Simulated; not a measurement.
# Br on the S site in ZnS: how the atoms around it move

Br on the S site in ZnS, a crystal with space group F4̄3m: charge state −1, in a supercell of 54 atoms. The atoms were relaxed with r²SCAN.

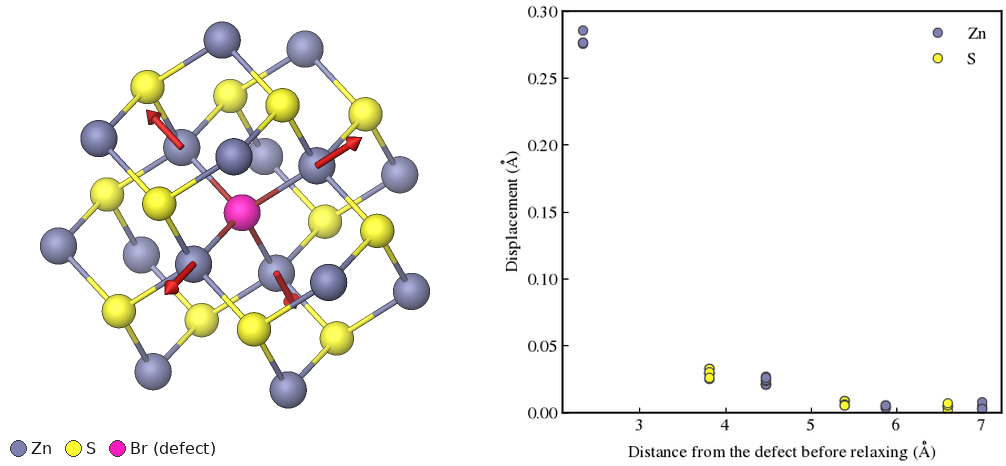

Left: the surroundings of the defect before relaxing, with arrows 5 times as long as the displacements. Right: how far each other atom moves.

The nearest neighbours of the Br atom are four Zn. Their distance from it grows from 2.33 to 2.61 Å on average. The largest displacement of another atom is 0.29 Å; beyond 5.7 Å, half the shortest distance between a defect and its periodic image, no atom moves by more than 0.01 Å.

Measured cost: 2.7 min on 4 threads of Arm Neoverse V1, shared host (relaxation of atoms, r2SCAN, Zn27S26Br, 54 atoms, charge -1, k-mesh 1×1×1, cutoff 500 eV).
